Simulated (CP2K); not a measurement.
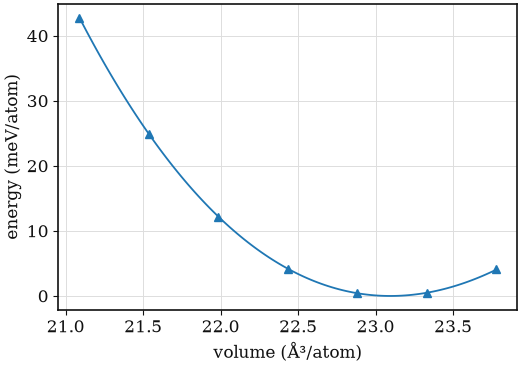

The figure shows the energy against volume for As, space group Cmce (No. 64).

Starting cell:
```cif
data_structure
_symmetry_space_group_name_H-M 'P 1'
_symmetry_Int_Tables_number 1
_cell_length_a 5.7949
_cell_length_b 5.7949
_cell_length_c 4.4700
_cell_angle_alpha 90.000
_cell_angle_beta 90.000
_cell_angle_gamma 143.286
_cell_volume 89.74
loop_
_atom_site_label
_atom_site_type_symbol
_atom_site_fract_x
_atom_site_fract_y
_atom_site_fract_z
_atom_site_occupancy
As1 As 0.39000 0.61000 0.56000 1
As2 As 0.89000 0.11000 0.94000 1
As3 As 0.61000 0.39000 0.44000 1
As4 As 0.11000 0.89000 0.06000 1
```

Method: DFT in Gaussian orbitals with a plane-wave density, no spin polarisation; energies at scaled volumes of the given cell, shape and fractions fixed, counted from the fit's minimum, third-order Birch-Murnaghan fit (CP2K 2026.2). Level: PBEsol.

- k mesh: 8×8×6
- occupations: Fermi–Dirac
- smearing width: 0.05 eV
- potentials: GTH PBE with UZH TZVP basis
- density cutoff: 6123 eV
- program settings: ngrids 4, basis sets As TZVP-MOLOPT-PBE-GTH-q5, cutoff ry 450 Ry, rel cutoff ry 60 Ry

From this curve and the settings, what does the calculation give for the pressure at the same points?

The pressure falls from 7.38 GPa at volume 21.09 Å³/atom to −1.86 GPa at 23.78 Å³/atom, and changes sign near 23.10 Å³/atom.

```csv
volume (Å³/atom),pressure (GPa)
21.09,7.38
21.54,5.43
21.99,3.67
22.43,2.08
22.88,0.63
23.33,-0.67
23.78,-1.86
```

Keep in mind: shape and atomic fractions are frozen while scaling, which makes layered, chain and framework solids too stiff.

Time and hardware: the PBEsol equation of state behind this (4 atoms in its input) took 1.9 min of wall time on 4 threads of Intel Xeon Platinum 8375C (Ice Lake). The host was shared, so the time is rough.
